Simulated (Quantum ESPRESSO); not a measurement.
# Band structure of Mg₂Ge

Mg₂Ge, cubic, space group Fm3̄m (No. 225); a = 6.378 Å. The bands below were calculated in Quantum ESPRESSO with the PBE functional (a plane-wave cutoff of 1578 eV). Dots are the computed points. Zero is the top of the valence band.

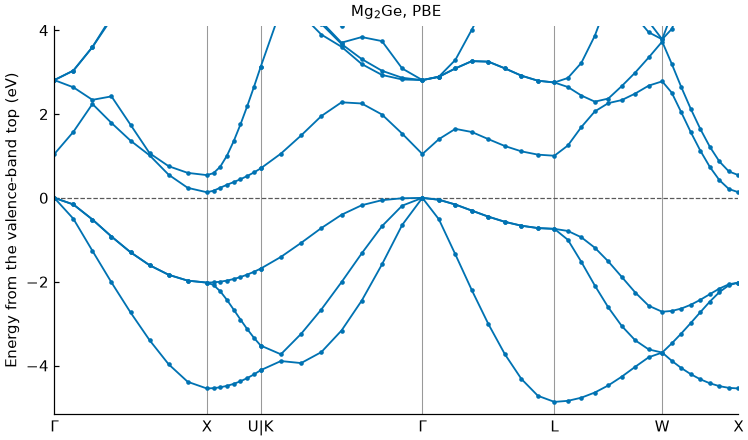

Along this path the valence-band top lies at Γ and the conduction-band bottom at X. That makes an indirect gap of 0.13 eV. Vertical transitions start at 1.05 eV, at Γ. The uppermost set of filled bands, three in number, spans 4.9 eV on these lines. Gaps from PBE tend to fall short of measured ones, often by a third or more. Spin–orbit coupling isn't included.

Measured cost of this study's runs, whether or not they are used above (Quantum ESPRESSO's pw.x, PBE, Mg2Ge, 3 atoms, cutoff 116 Ry), all on 4 MPI ranks of Arm Neoverse V1, shared host:

| run | k-mesh | wall time |
| --- | --- | --- |
| SCF | 6×6×6 | 17 s |
| bands at fixed density | – | 12 s |

Each time is that of one step. Some steps read the files of earlier runs, which need not all be listed here.

[This study's Quantum ESPRESSO runs used version 7.5.]
